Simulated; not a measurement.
## Ta: single-point calculation

- system: Ta (slab, 12 atoms in the cell)
- method: DFT, PBE, plane waves, PAW, no spin polarisation

The structure derives from an entry of the Crystallography Open Database. Figures and captions count atoms from 1; the log counts them from 0 in places.

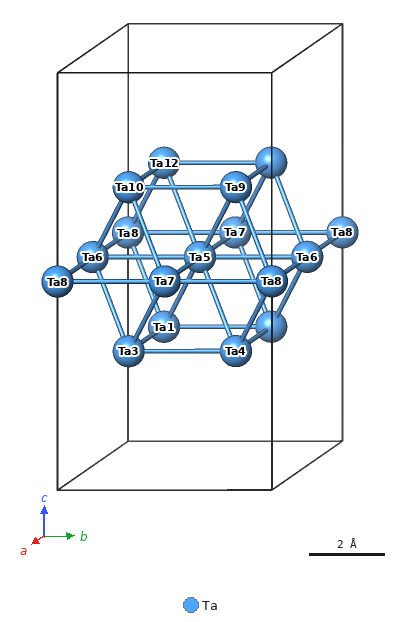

Fig. 1: The input geometry (ball-and-stick view of the cell of the calculation, with the vacuum cut short, seen slightly off an axis; atoms are numbered from 1 in the order of the input). An atom can appear more than once, as a periodic image.

## Input file
```yaml
crystal:
  lattice:
    - [5.7483122768, 0.0, 0.0]
    - [-1.9161040923, 5.4195607884, 0.0]
    - [0.0, 0.0, 21.6934773201]
  atoms:
    - { symbol: Ta, position: [0.25, 0.25, 0.3918228449] }
    - { symbol: Ta, position: [0.25, 0.75, 0.3918228449] }
    - { symbol: Ta, position: [0.75, 0.25, 0.3918228449] }
    - { symbol: Ta, position: [0.75, 0.75, 0.3918228449] }
    - { symbol: Ta, position: [0.5, 0.5, 0.4962355117] }
    - { symbol: Ta, position: [0.5, 0.0, 0.4962355117] }
    - { symbol: Ta, position: [0.0, 0.5, 0.4962355117] }
    - { symbol: Ta, position: [0.0, 0.0, 0.4962355117] }
    - { symbol: Ta, position: [0.75, 0.75, 0.6006442759] }
    - { symbol: Ta, position: [0.75, 0.25, 0.6006442759] }
    - { symbol: Ta, position: [0.25, 0.75, 0.6006442759] }
    - { symbol: Ta, position: [0.25, 0.25, 0.6006442759] }
basis:
  ecutwfc: 420
  xc_grid: 1
kpoints:
  mp_grid: { grid: [6, 6, 1] }
hamiltonian:
  xc: pbe
scf:
  occupations: { method: gaussian, width: 0.1 }
output:
  forces: true
  eigenvalues: true
efield:
  axis: 3
  dipole_correction: true
  ramp_width: 0.04
```

Machine: 4 threads of Intel Xeon (Sapphire Rapids), 32 GiB of memory available, shared host.

Launched with:
```bash
dft run input.yaml --threads 4 --pin off --max-ram 10240MiB --backend cpu --events-out ev --progress --plain --runs-dir out
```

## What the program printed
```
Engine: dft, x86_64-unknown-linux-gnu
Pseudopotentials: kind: paw
Pseudopotential: Ta, paw, valence charge 13, recommended cutoff 420 eV (normal), Ta.paw
Functional definition: PBE
  parameter kappa = 0.804
  parameter beta = 0.06672455060314922
  exchange = pbe_x(kappa = kappa, mu = beta*pi^2/3)
  correlation = pbe_c(beta = beta)
Crystal: 12 atoms, lattice volume = 675.824 Å³
Basis set: ecut = 420 eV, 13269 PW (Γ)
Bands: 94, of which v1, the nominal top of the filled ones, is band 78 counted from 1 (77 counted from 0)
Symmetry: 16 space group operations
k-points: 13 of 36
Non-local potential: Ta, projectors of the file, l = 0: 3, l = 1: 2, l = 2: 2, l = 3: 1
PAW form: soft (Blöchl's): semilocal exchange-correlation on the pseudo side does not see the compensation charge
PAW one-centre angular grid: Ta, 590 points (default); XC on 64 Gauss nodes
Initial density: superposition of atomic densities (neutral atoms: chi_scale 0, normalization atom), corrected by the library's trained network
Initial wavefunctions: pseudopotential atomic-orbital guess
Functional: x = pbe(κ = 0.804, μ = 0.2195149727645171), c = pbe(β = 0.06672455060314922)
SCF iter   1: F=—  HF=-119177.793206 eV  |F-HF|=—  |Δ(HF+E_count)|=         —  Δρ=3.63e-3  dr2=3.66e-1  ethr=1.77e-3  p=0.000 e·Å  D=2.69e-6 V/Å  ΔV_dip=-0.00 eV  dr2_dipole=3.64e-7  V_vac-E_F(+/−)=4.81/4.81 eV  ⟨swp⟩=10.9  Hψ=6081  notcnv=0
efield: sawtooth ramp at fractional position 0.9762 (placed from the atoms, in the widest stretch of the axis that holds none; the zero of the levels goes with the place), width 0.0400; the density the first Hamiltonian is built on has a dipole p = 0.000 e·Å; the dipole correction subtracts the counter field D = 2.69e-6 V/Å, which shifts the + side's vacuum level by -0.00 eV against the − side's; the planar-averaged density in the ramp window peaks in size at 1.2e-5 e/Å³
preconditioner: auto → LDOS  [metal: Δε(μ)=0.009 eV  Ē_g=3.523 eV  σ=0.100 eV  W_gap=0.05  n_scr=102 (ndim 8)  ℏωp=11.1 eV  f_vac=0.586  D(μ)=12.62/eV (n_scr^D=66)  β→1.0]
SCF iter   2: F=—  HF=-119177.773779 eV  |F-HF|=—  |Δ(HF+E_count)|=   1.94e-2  Δρ=1.49e-3  dr2=9.08e-2  ethr=2.34e-4  p=-0.000 e·Å  D=-5.49e-5 V/Å  ΔV_dip=0.00 eV  dr2_dipole=1.17e-5  V_vac-E_F(+/−)=4.72/4.72 eV  ⟨swp⟩=2.5  Hψ=1838  notcnv=0  defer=43
SCF iter   3: F=—  HF=-119177.771050 eV  |F-HF|=—  |Δ(HF+E_count)|=   2.73e-3  Δρ=4.24e-4  dr2=2.87e-3  ethr=5.82e-5  p=0.000 e·Å  D=4.95e-5 V/Å  ΔV_dip=-0.00 eV  dr2_dipole=3.72e-6  V_vac-E_F(+/−)=4.77/4.77 eV  ⟨swp⟩=2.0  Hψ=1433  notcnv=0  defer=43
SCF iter   4: F=—  HF=-119177.771637 eV  |F-HF|=—  |Δ(HF+E_count)|=   5.87e-4  Δρ=1.49e-4  dr2=2.93e-4  ethr=1.84e-6  p=-0.000 e·Å  D=-7.49e-6 V/Å  ΔV_dip=0.00 eV  dr2_dipole=8.62e-8  V_vac-E_F(+/−)=4.77/4.77 eV  ⟨swp⟩=2.5  Hψ=1558  notcnv=0  defer=43
SCF iter   5: F=—  HF=-119177.771658 eV  |F-HF|=—  |Δ(HF+E_count)|=   2.19e-5  Δρ=3.65e-5  dr2=9.44e-6  ethr=1.88e-7  p=-0.000 e·Å  D=-1.30e-6 V/Å  ΔV_dip=0.00 eV  dr2_dipole=6.40e-8  V_vac-E_F(+/−)=4.77/4.77 eV  ⟨swp⟩=2.1  Hψ=1537  notcnv=0  defer=43
SCF iter   6: F=—  HF=-119177.771300 eV  |F-HF|=—  |Δ(HF+E_count)|=   3.59e-4  Δρ=9.27e-6  dr2=9.70e-7  ethr=6.05e-9  p=-0.000 e·Å  D=-2.78e-6 V/Å  ΔV_dip=0.00 eV  dr2_dipole=1.25e-9  V_vac-E_F(+/−)=4.77/4.77 eV  ⟨swp⟩=2.4  Hψ=2087  notcnv=0  defer=40
SCF iter   7: F=—  HF=-119177.771300 eV  |F-HF|=—  |Δ(HF+E_count)|=   2.01e-7  Δρ=2.78e-6  dr2=1.76e-7  ethr=6.41e-11  p=0.000 e·Å  D=2.33e-6 V/Å  ΔV_dip=-0.00 eV  dr2_dipole=1.18e-9  V_vac-E_F(+/−)=4.77/4.77 eV  ⟨swp⟩=19.8  Hψ=6603  notcnv=0
SCF iter   8: F=-119177.771300 eV  HF=-119177.771300 eV  |F-HF|=1.57e-9  |Δ(HF+E_count)|=   2.01e-8  Δρ=1.13e-6  dr2=1.61e-8  ethr=6.41e-11  p=-0.000 e·Å  D=-2.89e-7 V/Å  ΔV_dip=0.00 eV  dr2_dipole=5.47e-10  V_vac-E_F(+/−)=4.77/4.77 eV  ⟨swp⟩=5.1  Hψ=4428  notcnv=0
SCF 1 converged in 8 iterations: F = -119177.771300 eV  dr2 = 1.61e-8
  greatest PAW one-centre occupation: 0.999 electrons in one spin orbital (limit 2), on the Ta atom at site 11 (counted from 0), in its partial waves of l = 0
```

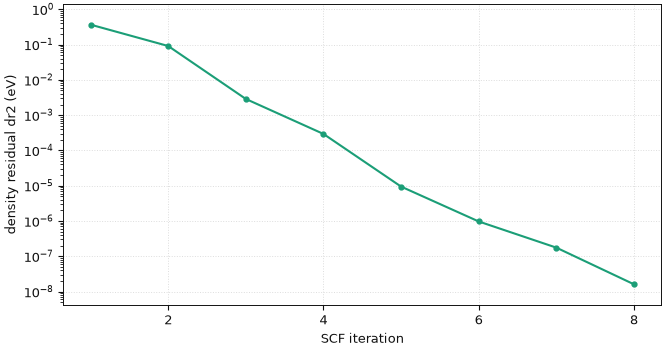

Fig. 2: Convergence of the self-consistent field: density residual dr2 against the SCF iteration. The residual falls at every step.

```
SCF converged after 8 iterations
Free energy (F): -119177.771300 eV
Harris-Foulkes:  -119177.771300 eV  (|F-HF|=1.57e-9)
Internal energy: -119177.701515 eV  (E = F + TS)
E sigma→0 (E₀):  -119177.736408 eV
Entropy (-TS):   -0.069785 eV (-5.815 meV/atom)
Fermi energy:    2.940813 eV
Dipole field:    D = 0.000017 V/Å  (p = 0.000063 e·Å, saw-weighted, corrected)
Work function:   Φ+ = 4.7706 eV   Φ− = 4.7709 eV
Levels:          The Fermi level and band energies are counted from a zero that moves with the ramp; work functions are not
--- Per-component energies (eV) ---
  E_band       = -3719.452699
  E_kinetic    = 4369.369718
  E_local      = -130583.017353  (includes V_loc(G=0)·N_el)
  E_nonlocal   = 180.320863
  E_hartree    = 63047.775469
  E_xc         = -2607.320173
  E_vxc        = -2429.622241  (∫ρ·V_xc dr)
  E_paw        = -100757.447330  (= ΣΔE_a)
  E_vpaw       = -1352.082975  (= ΣTr[D̂ρ^β])
  E_aug_tail   = 0.001731  (compensation charges beyond the density's cutoff)
  E_efield     = 0.000000  (sawtooth field / dipole correction)
  E_vefield    = -0.000000  (∫n·V_field dr)
  E_ewald      = 47172.615560
  E_smearing   = -0.069785  (= −TS)
  E_closure    = -0.000000  (closes the sum)
  Σ components = -119177.771300   (vs F -119177.771300, Δ=0.00e0)
--- Forces (eV/Å), atoms counted from 1 ---
  atom   1  Ta    -0.00000000     0.00000000     0.00059810
  atom   2  Ta    -0.00000000    -0.00000000     0.00059810
  atom   3  Ta    -0.00000000     0.00000000     0.00059810
  atom   4  Ta    -0.00000000    -0.00000000     0.00059810
  atom   5  Ta     0.00000000    -0.00000000    -0.00051292
  atom   6  Ta    -0.00000000     0.00000000    -0.00051292
  atom   7  Ta    -0.00000000    -0.00000000    -0.00051292
  atom   8  Ta    -0.00000000     0.00000000    -0.00051292
  atom   9  Ta    -0.00000000     0.00000000     0.00003947
  atom  10  Ta    -0.00000000    -0.00000000     0.00003947
  atom  11  Ta     0.00000000     0.00000000     0.00003947
  atom  12  Ta    -0.00000000    -0.00000000     0.00003947
  max |Σ_I F_I| component: 4.99e-4 eV/Å
--- Band table (eV; the first three rows and the last of 13) ---
  k-point 0: bands = ["-64.5637", "-64.5567", "-64.5028", "-64.5028", "-64.5028", "-64.5028", "-64.4668", "-64.4628", "-64.1998", "-64.1523", "-64.1523", "-64.1075", "-31.5516", "-31.5516", "-31.5330", "-31.5114", "-31.4626", "-31.4481", "-31.4481", "-31.4319", "-31.4319", "-31.2227", "-31.2081", "-31.1879", "-31.1546", "-31.1068", "-31.1068", "-31.1004", "-31.0410", "-30.8496", "-30.8496", "-30.7799", "-30.7704", "-30.7704", "-30.7112", "-30.6906", "-30.6376", "-30.6376", "-30.5182", "-30.5181", "-30.5100", "-30.4656", "-30.4655", "-30.4655", "-30.3151", "-30.3103", "-30.3103", "-30.2721", "-4.3950", "-2.6971", "-1.6378", "-1.1386", "-1.1386", "-0.9806", "-0.9806", "-0.9800", "-0.6538", "-0.4854", "-0.1106", "-0.1106", "-0.0350", "1.2638", "1.3865", "1.4441", "1.4441", "1.4774", "1.4774", "1.5348", "1.5348", "1.7937", "2.1750", "2.5256", "2.6437", "2.6753", "2.6753", "3.2255", "3.4452", "3.4452", "3.5197", "3.9531", "4.1227", "4.1349", "4.1542", "4.5056", "4.5056", "4.7564", "5.4601", "5.5348", "5.5348", "5.8555", "6.0987", "6.1656", "6.3094", "6.3463"]
  k-point 1: bands = ["-64.5597", "-64.5531", "-64.5069", "-64.5064", "-64.5004", "-64.5001", "-64.4692", "-64.4655", "-64.1966", "-64.1554", "-64.1493", "-64.1105", "-31.5350", "-31.5083", "-31.5001", "-31.4945", "-31.4363", "-31.4354", "-31.4229", "-31.4157", "-31.3752", "-31.2310", "-31.2127", "-31.2017", "-31.1329", "-31.1228", "-31.1132", "-31.0939", "-31.0486", "-30.8640", "-30.8330", "-30.8028", "-30.7923", "-30.7634", "-30.7489", "-30.6780", "-30.6768", "-30.6356", "-30.5484", "-30.5476", "-30.4914", "-30.4803", "-30.4698", "-30.4639", "-30.3513", "-30.3502", "-30.3106", "-30.2917", "-4.1745", "-2.4829", "-1.4094", "-1.2867", "-0.9579", "-0.9505", "-0.8284", "-0.7913", "-0.4853", "-0.3813", "-0.0793", "0.1556", "0.1609", "1.2782", "1.4159", "1.4219", "1.5065", "1.5293", "1.5463", "1.6708", "1.7029", "1.7101", "2.1889", "2.4358", "2.4569", "2.5139", "2.5839", "3.1285", "3.2002", "3.2239", "3.5199", "3.8157", "3.8464", "3.8687", "3.9471", "3.9614", "4.0627", "4.8242", "4.9796", "5.0004", "5.6020", "5.9185", "5.9271", "6.0468", "6.0931", "6.2305"]
  k-point 2: bands = ["-64.5486", "-64.5433", "-64.5181", "-64.5163", "-64.4938", "-64.4928", "-64.4758", "-64.4728", "-64.1879", "-64.1641", "-64.1411", "-64.1187", "-31.4901", "-31.4487", "-31.4272", "-31.4125", "-31.4062", "-31.4007", "-31.3732", "-31.3494", "-31.2506", "-31.2369", "-31.2309", "-31.2220", "-31.1665", "-31.1321", "-31.0660", "-31.0628", "-31.0134", "-30.9175", "-30.9034", "-30.8927", "-30.8709", "-30.7759", "-30.7750", "-30.7016", "-30.6363", "-30.6273", "-30.6078", "-30.5954", "-30.4986", "-30.4814", "-30.4733", "-30.4729", "-30.4615", "-30.4534", "-30.3106", "-30.3039", "-3.5602", "-1.9212", "-1.8331", "-0.9642", "-0.8044", "-0.5093", "-0.4347", "-0.3371", "-0.1263", "-0.0238", "0.0141", "0.7237", "0.7481", "1.2263", "1.3032", "1.4279", "1.4412", "1.4484", "1.5656", "1.7433", "2.0414", "2.0438", "2.1886", "2.2217", "2.2668", "2.3826", "2.4131", "2.6447", "2.6959", "2.8732", "2.8951", "3.0043", "3.2438", "3.4089", "3.6348", "3.9441", "3.9850", "4.3690", "4.4498", "4.6098", "5.0804", "5.3615", "5.6280", "5.7861", "5.8835", "6.0260"]
  k-point 12: bands = ["-64.5153", "-64.5153", "-64.5099", "-64.5099", "-64.5029", "-64.5029", "-64.5028", "-64.5028", "-64.1539", "-64.1539", "-64.1521", "-64.1521", "-31.3747", "-31.3747", "-31.3234", "-31.3234", "-31.3127", "-31.3127", "-31.1497", "-31.1497", "-31.1058", "-31.1058", "-31.1033", "-31.1033", "-31.0226", "-31.0226", "-31.0104", "-31.0104", "-31.0100", "-31.0100", "-30.9880", "-30.9880", "-30.9871", "-30.9871", "-30.9097", "-30.9097", "-30.7240", "-30.7240", "-30.7230", "-30.7230", "-30.5612", "-30.5612", "-30.5106", "-30.5106", "-30.5067", "-30.5067", "-30.4772", "-30.4772", "-2.1593", "-2.1593", "-0.6559", "-0.6559", "-0.6100", "-0.6100", "0.0715", "0.0715", "0.4028", "0.4028", "1.3222", "1.3222", "1.3634", "1.3634", "1.4032", "1.4032", "1.5686", "1.5686", "1.7434", "1.7434", "2.1054", "2.1054", "2.1273", "2.1273", "2.6637", "2.6637", "2.8018", "2.8018", "2.8849", "2.8849", "3.0072", "3.0072", "3.0567", "3.0567", "3.4822", "3.4822", "3.8062", "3.8062", "3.9788", "3.9788", "4.7333", "4.7333", "4.8395", "4.8395", "5.0493", "5.0493"]
```

## Results in brief

```json
{"quantity": "outcome", "value": "converged"}
{"quantity": "electrons treated", "value": "156"}
{"quantity": "free energy", "value": "−119177.7713 eV"}
{"quantity": "Fermi energy", "value": "2.941 eV"}
{"quantity": "gap on the k-point mesh", "value": "none (metallic)"}
{"quantity": "largest force (length of the vector)", "value": "0.001 eV/Å"}
{"quantity": "wall time", "value": "13 s (CPU time 48 s)"}
{"quantity": "peak memory", "value": "1.6 GiB"}
```

## Remarks

Settings chosen away from the usual ones: basis.xc_grid set to 1. Spin–orbit coupling is left out, which matters for Ta.
